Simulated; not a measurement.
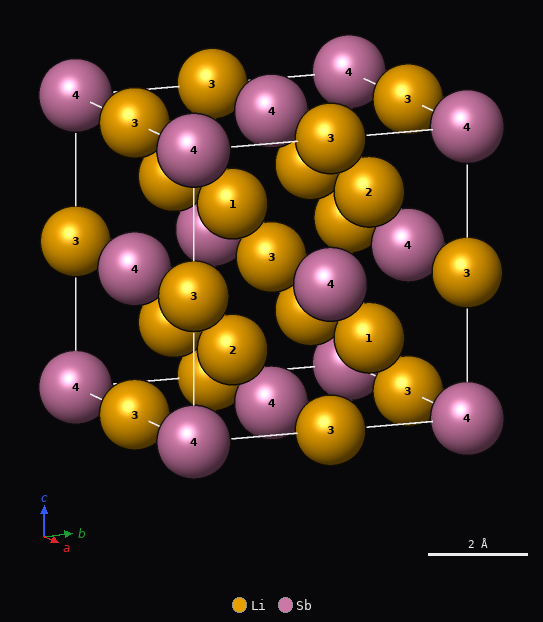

The input geometry (spheres-only view of the cell 4 times as large as that of the calculation, set on its symmetry axes, seen slightly off an axis; atoms are numbered from 1 in the order of the input).

Phonon calculation, with input and output: Li3Sb

System: Li3Sb (Fm-3m, 4 atoms in the cell).
Method: DFT, PBEsol, PAW with the program's default frozen-core files, scalar-relativistic; harmonic phonons by finite displacements, no spin polarisation.

The structure derives from an entry of the Crystallography Open Database. It belongs to a series of runs on one base structure; here: zone-centre phonons by PAW under 10 GPa. Figures and captions count atoms from 1; the log counts them from 0 in places.

Input:
```yaml
crystal:
  lattice:
    - [3.03339152045, 3.03339152045, 0.0]
    - [-3.03339152045, 3.03339152045, 0.0]
    - [0.0, 3.03339152045, 3.03339152045]
  atoms:
    - { symbol: Li, position: [0.25, 0.75, 0.5] }
    - { symbol: Li, position: [0.75, 0.25, 0.5] }
    - { symbol: Li, position: [0.5, 0.5, 0.0] }
    - { symbol: Sb, position: [0.0, 0.0, 0.0] }
kpoints:
  mp_grid: { grid: [6, 6, 6] }
scf:
  occupations: { method: fixed }
hamiltonian:
  xc: pbesol
  pseudopotentials: { kind: paw }
phonons:
  supercell: [1, 1, 1]
```

Machine: 1 thread of Arm Neoverse V2, 24 GiB of memory available, shared host.

Launched with:
```bash
dft run input.yaml --threads 1 --pin off --max-ram 3072MiB --backend cpu --events-out ev --progress --plain --runs-dir out
```

Output:
```
Engine: dft, aarch64-unknown-linux-gnu
Pseudopotentials: kind: paw
Pseudopotential: Li, paw, valence charge 3, recommended cutoff 420 eV (normal), Li.paw
Pseudopotential: Sb, paw, valence charge 15, recommended cutoff 420 eV (normal), Sb.paw
Functional definition: PBEsol
  exchange = pbesol_x
  correlation = pbesol_c
Crystal: 4 atoms, lattice volume = 55.823 Å³
Basis set: ecut = 420 eV, 1067 PW (Γ), exchange–correlation on 60×60×60 points (8 copies of the dense FFT grid, shifted against one another)
Bands: 16, of which v1, the nominal top of the filled ones, is band 12 counted from 1 (11 counted from 0)
Symmetry: 48 space group operations
k-points: 16 of 216
Non-local potential: Li, projectors of the file, l = 0: 3, l = 1: 2, l = 2: 1
Non-local potential: Sb, projectors of the file, l = 0: 2, l = 1: 2, l = 2: 2, l = 3: 2
PAW form: soft (Blöchl's): semilocal exchange-correlation on the pseudo side does not see the compensation charge
PAW frozen core: Sb, regenerated for the run's functional, and the local potential with it (the file was generated under x = pbe(κ = 0.804, μ = 0.2195149727645171), c = pbe(β = 0.06672455060314922))
PAW one-centre angular grid: Li, 110 points (default); XC on 64 Gauss nodes
PAW one-centre angular grid: Sb, 590 points (default); XC on 64 Gauss nodes
Initial density: superposition of atomic densities (neutral atoms: chi_scale 0, normalization atom), corrected by the library's trained network
Initial wavefunctions: pseudopotential atomic-orbital guess
Functional: x = pbesol(κ = 0.804, μ = 0.12345679012345678), c = pbesol(β = 0.046)
SCF iter   1: F=—  HF=-7019.370084 eV  |F-HF|=—  |Δ(HF+E_count)|=         —  Δρ=3.28e-3  dr2=4.78e-3  ethr=1.77e-3  ⟨swp⟩=4.8  Hψ=1085  notcnv=0  defer=28
preconditioner: auto → none  [insulator: Δε(μ)=0.807 eV  Ē_g=8.415 eV  n_scr=14 (ndim 8)  ℏωp=14.1 eV  f_vac=0.000  ε∞_Penn≈3.8]
SCF iter   2: F=—  HF=-7019.365569 eV  |F-HF|=—  |Δ(HF+E_count)|=   4.51e-3  Δρ=1.22e-3  dr2=4.66e-4  ethr=1.99e-5  ⟨swp⟩=3.2  Hψ=599  notcnv=0  defer=30
SCF iter   3: F=—  HF=-7019.365296 eV  |F-HF|=—  |Δ(HF+E_count)|=   2.73e-4  Δρ=1.97e-4  dr2=1.42e-5  ethr=1.94e-6  ⟨swp⟩=2.0  Hψ=482  notcnv=0  defer=28
SCF iter   4: F=—  HF=-7019.365289 eV  |F-HF|=—  |Δ(HF+E_count)|=   7.22e-6  Δρ=7.88e-5  dr2=6.35e-6  ethr=5.90e-8  ⟨swp⟩=2.0  Hψ=400  notcnv=0  defer=4
SCF iter   5: F=—  HF=-7019.365287 eV  |F-HF|=—  |Δ(HF+E_count)|=   2.24e-6  Δρ=1.70e-5  dr2=3.41e-7  ethr=2.65e-8  ⟨swp⟩=2.0  Hψ=400  notcnv=0  defer=1
SCF iter   6: F=—  HF=-7019.365286 eV  |F-HF|=—  |Δ(HF+E_count)|=   7.49e-7  Δρ=9.36e-6  dr2=1.07e-7  ethr=1.42e-9  ⟨swp⟩=1.9  Hψ=294  notcnv=0
SCF iter   7: F=—  HF=-7019.365286 eV  |F-HF|=—  |Δ(HF+E_count)|=   4.85e-8  Δρ=1.81e-6  dr2=4.08e-9  ethr=4.45e-10  ⟨swp⟩=2.5  Hψ=383  notcnv=0
SCF iter   8: F=-7019.365286 eV  HF=-7019.365286 eV  |F-HF|=4.09e-11  |Δ(HF+E_count)|=   1.99e-9  Δρ=1.80e-7  dr2=4.02e-11  ethr=1.00e-12  ⟨swp⟩=4.8  Hψ=1437  notcnv=0
SCF 1 converged in 8 iterations: F = -7019.365286 eV  dr2 = 4.02e-11
  greatest PAW one-centre occupation: 1.000 electrons in one spin orbital (limit 2), on the Li atom at site 1 (counted from 0), in its partial waves of l = 0
Symmetry: 8 space group operations
k-points: 30 of 216 (time reversal used)
Initial density: handed on by an earlier stage of this run
Initial wavefunctions: those handed on with the density
iter 1 solved again at ethr=1.09e-8 eV; its pass at ethr=3.10e-3 eV (dr2=2.62e-6 eV) is discarded
SCF iter   1: F=—  HF=-7019.365276 eV  |F-HF|=—  |Δ(HF+E_count)|=         —  Δρ=1.66e-4  dr2=6.11e-6  ethr=1.09e-8  ⟨swp⟩=3.0  Hψ=2628  notcnv=0  defer=47
eigensolver tolerance schedule calibrated: the retry pair's looser diagonalisation under-reported the residual by θ = 0.57 (0.10/decade); ethr = c·dr2/N_el runs at the constant in force after the calibration composes with the one it found (an armed cap, an earlier calibration), c = 9.1e-2
preconditioner: auto → none  [insulator: Δε(μ)=0.833 eV  Ē_g=8.431 eV  n_scr=14 (ndim 8)  ℏωp=14.1 eV  f_vac=0.000  ε∞_Penn≈3.8]
SCF iter   2: F=—  HF=-7019.365266 eV  |F-HF|=—  |Δ(HF+E_count)|=   9.55e-6  Δρ=7.52e-5  dr2=1.10e-6  ethr=1.09e-8  ⟨swp⟩=2.0  Hψ=744  notcnv=0  defer=47
SCF iter   3: F=—  HF=-7019.365266 eV  |F-HF|=—  |Δ(HF+E_count)|=   1.22e-7  Δρ=1.82e-5  dr2=9.92e-8  ethr=4.19e-9  ⟨swp⟩=1.6  Hψ=583  notcnv=0  defer=47
SCF iter   4: F=—  HF=-7019.365266 eV  |F-HF|=—  |Δ(HF+E_count)|=   2.91e-8  Δρ=9.86e-7  dr2=2.95e-10  ethr=3.76e-10  ⟨swp⟩=2.0  Hψ=750  notcnv=0  defer=47
SCF iter   5: F=-7019.365266 eV  HF=-7019.365266 eV  |F-HF|=1.82e-12  |Δ(HF+E_count)|=  1.18e-11  Δρ=1.48e-7  dr2=5.57e-12  ethr=1.00e-12  ⟨swp⟩=4.3  Hψ=2212  notcnv=0
SCF 2 converged in 5 iterations: F = -7019.365266 eV  dr2 = 5.57e-12
iter 1 solved again at ethr=2.09e-8 eV; its pass at ethr=3.10e-3 eV (dr2=5.03e-6 eV) is discarded
SCF iter   1: F=—  HF=-7019.365289 eV  |F-HF|=—  |Δ(HF+E_count)|=         —  Δρ=7.20e-5  dr2=4.93e-6  ethr=2.09e-8  ⟨swp⟩=2.1  Hψ=2416  notcnv=0  defer=32
SCF iter   2: F=—  HF=-7019.365279 eV  |F-HF|=—  |Δ(HF+E_count)|=   9.61e-6  Δρ=2.55e-5  dr2=3.53e-7  ethr=2.05e-8  ⟨swp⟩=2.4  Hψ=695  notcnv=0  defer=9
SCF iter   3: F=—  HF=-7019.365279 eV  |F-HF|=—  |Δ(HF+E_count)|=   2.75e-7  Δρ=7.02e-6  dr2=1.68e-8  ethr=1.47e-9  ⟨swp⟩=2.4  Hψ=782  notcnv=0
SCF iter   4: F=—  HF=-7019.365279 eV  |F-HF|=—  |Δ(HF+E_count)|=   1.76e-9  Δρ=2.26e-6  dr2=1.04e-9  ethr=7.01e-11  ⟨swp⟩=2.0  Hψ=728  notcnv=0
SCF iter   5: F=-7019.365279 eV  HF=-7019.365279 eV  |F-HF|=4.55e-12  |Δ(HF+E_count)|=   1.30e-9  Δρ=1.11e-7  dr2=3.41e-12  ethr=1.00e-12  ⟨swp⟩=4.9  Hψ=2207  notcnv=0
SCF 3 converged in 5 iterations: F = -7019.365279 eV  dr2 = 3.41e-12
Symmetry: 4 space group operations
k-points: 46 of 216 (time reversal used)
iter 1 solved again at ethr=2.21e-8 eV; its pass at ethr=3.10e-3 eV (dr2=5.31e-6 eV) is discarded
SCF iter   1: F=—  HF=-7019.365283 eV  |F-HF|=—  |Δ(HF+E_count)|=         —  Δρ=7.91e-5  dr2=5.62e-6  ethr=2.21e-8  ⟨swp⟩=2.0  Hψ=3691  notcnv=0  defer=49
preconditioner: auto → none  [insulator: Δε(μ)=0.831 eV  Ē_g=8.431 eV  n_scr=14 (ndim 8)  ℏωp=14.1 eV  f_vac=0.000  ε∞_Penn≈3.8]
SCF iter   2: F=—  HF=-7019.365273 eV  |F-HF|=—  |Δ(HF+E_count)|=   1.05e-5  Δρ=2.59e-5  dr2=3.66e-7  ethr=2.21e-8  ⟨swp⟩=2.3  Hψ=987  notcnv=0  defer=20
SCF iter   3: F=—  HF=-7019.365272 eV  |F-HF|=—  |Δ(HF+E_count)|=   1.62e-7  Δρ=6.79e-6  dr2=1.62e-8  ethr=1.52e-9  ⟨swp⟩=2.5  Hψ=1082  notcnv=0
SCF iter   4: F=—  HF=-7019.365272 eV  |F-HF|=—  |Δ(HF+E_count)|=   2.33e-9  Δρ=2.68e-6  dr2=1.19e-9  ethr=6.75e-11  ⟨swp⟩=2.0  Hψ=1150  notcnv=0
SCF iter   5: F=—  HF=-7019.365272 eV  |F-HF|=—  |Δ(HF+E_count)|=   2.08e-9  Δρ=2.53e-7  dr2=1.50e-11  ethr=4.96e-12  ⟨swp⟩=2.2  Hψ=963  notcnv=0
SCF iter   6: F=-7019.365272 eV  HF=-7019.365272 eV  |F-HF|=0.00e0  |Δ(HF+E_count)|=  2.55e-11  Δρ=3.11e-8  dr2=3.02e-13  ethr=1.00e-12  ⟨swp⟩=5.7  Hψ=2759  notcnv=0
SCF 4 converged in 6 iterations: F = -7019.365272 eV  dr2 = 3.02e-13
  greatest PAW one-centre occupation: 1.000 electrons in one spin orbital (limit 2), on the Li atom at site 0 (counted from 0), in its partial waves of l = 0
SCF converged after 8 iterations
Free energy (F): -7019.365286 eV
Harris-Foulkes:  -7019.365286 eV  (|F-HF|=4.09e-11)
Internal energy: -7019.365286 eV  (E = F + TS)
E sigma→0 (E₀):  -7019.365286 eV
Fermi energy:    7.757284 eV
--- Per-component energies (eV) ---
  E_band       = -401.540812
  E_kinetic    = 281.536080
  E_local      = -1962.229636  (includes V_loc(G=0)·N_el)
  E_nonlocal   = 267.025978
  E_hartree    = 844.425656
  E_xc         = -173.009150
  E_vxc        = -142.941297  (∫ρ·V_xc dr)
  E_paw        = -4561.039845  (= ΣΔE_a)
  E_vpaw       = -533.783005  (= ΣTr[D̂ρ^β])
  E_aug_tail   = 0.000051  (compensation charges beyond the density's cutoff)
  E_ewald      = -1716.406276
  E_core_change = 0.331857  (= ΣΔE_core)
  E_smearing   = -0.000000  (= −TS)
  E_closure    = 0.000000  (closes the sum)
  Σ components = -7019.365286   (vs F -7019.365286, Δ=0.00e0)
--- Forces (eV/Å), atoms counted from 1 ---
  atom   1  Li    -0.00000000     0.00000000     0.00000000
  atom   2  Li    -0.00000000     0.00000000    -0.00000000
  atom   3  Li    -0.00000000    -0.00000000    -0.00000000
  atom   4  Sb    -0.00000000     0.00000000     0.00000000
  max |Σ_I F_I| component: 3.47e-17 eV/Å
--- Band table (eV; the first three rows and the last of 16) ---
  k-point 0: bands = ["-38.3146", "-37.5433", "-37.5202", "-20.3006", "-20.3006", "-20.3006", "-20.2799", "-20.2799", "-2.4758", "7.7573", "7.7573", "7.7573", "10.6562", "10.6562", "10.6562", "11.6678"]
  k-point 1: bands = ["-38.3138", "-37.5417", "-37.5223", "-20.3001", "-20.2986", "-20.2986", "-20.2807", "-20.2791", "-2.2328", "6.5890", "6.5890", "6.6400", "10.7310", "10.7784", "12.2234", "12.2234"]
  k-point 2: bands = ["-38.3122", "-37.5385", "-37.5266", "-20.2991", "-20.2946", "-20.2946", "-20.2819", "-20.2775", "-1.6079", "4.6893", "5.3554", "5.3554", "9.0649", "11.0226", "14.1594", "14.1594"]
  k-point 15: bands = ["-38.3116", "-37.5329", "-37.5326", "-20.2960", "-20.2958", "-20.2935", "-20.2806", "-20.2786", "-1.2711", "3.6725", "4.6938", "5.3348", "10.6952", "11.2195", "13.7297", "14.0256"]
--- Phonons: 3 displaced members + reference (amplitude 0.0025 Å, Σ member SCF iterations 16) ---
  symmetry images taken by strict's conditions (phonons.symmetry_images: auto; settled by no image being taken that strict refuses)
  ASR residual: 7.205e-4 → 0.000e0 eV/Å²; symmetrization residual: 1.376e-4 eV/Å²
  largest component of a force at the reference: 1.7e-17 eV/Å
  ASR residual per site (eV/Å²): 5.84e-5 5.84e-5 2.08e-4 7.21e-4
  Γ frequencies (cm⁻¹): 0.00 0.00 0.00 260.85 260.85 260.85 430.40 430.40 430.40 435.15 435.15 435.15
  density of states and harmonic sums: on the 18×18×20 q-mesh, interpolated from the force constants of a 1×1×1 supercell (no non-analytic term)
  largest difference from the sums on the solved wave vectors: F 4.87e-1 eV, S 7.46e-4 and C_V 2.58e-4 eV/K
  zero-point energy: 0.228161 eV/cell   skipped modes (ω ≤ 0): 3   left out of the sums: 3.86e-5 of the cell's modes: C_V's classical limit lies that fraction below 3 k_B per atom; for a crystal, a wire or a layer, F and S can be off by more, and a phonons.interpolated_qmesh denser along its periods is the remedy for the sampling
```

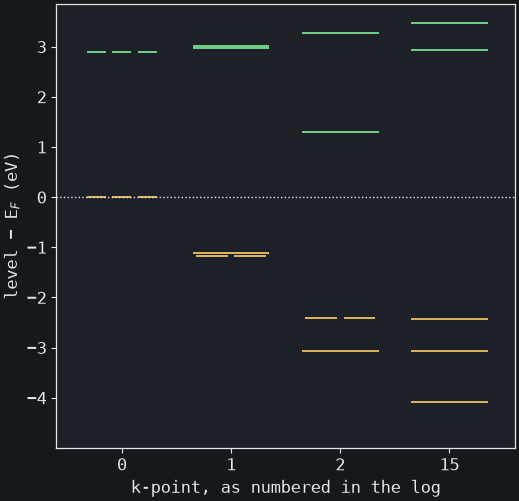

Kohn–Sham levels near the Fermi level (dotted) at the few k-points that the log prints; levels within 0.02 eV of each other stand side by side. Among these points the highest filled and lowest empty levels are 1.31 eV apart; the gap on the full mesh, 0.83 eV, has an edge at a point that isn't printed.

Results in brief:

```csv
quantity,value
outcome,converged
space group (tolerance 0.01 Å),Fm-3m (225)
electrons treated,24
free energy,−7019.3653 eV
Fermi energy,7.757 eV
gap on the k-point mesh,0.83 eV
largest force (length of the vector),under 0.001 eV/Å
wall time,7.3 s
peak memory,0.34 GiB
```
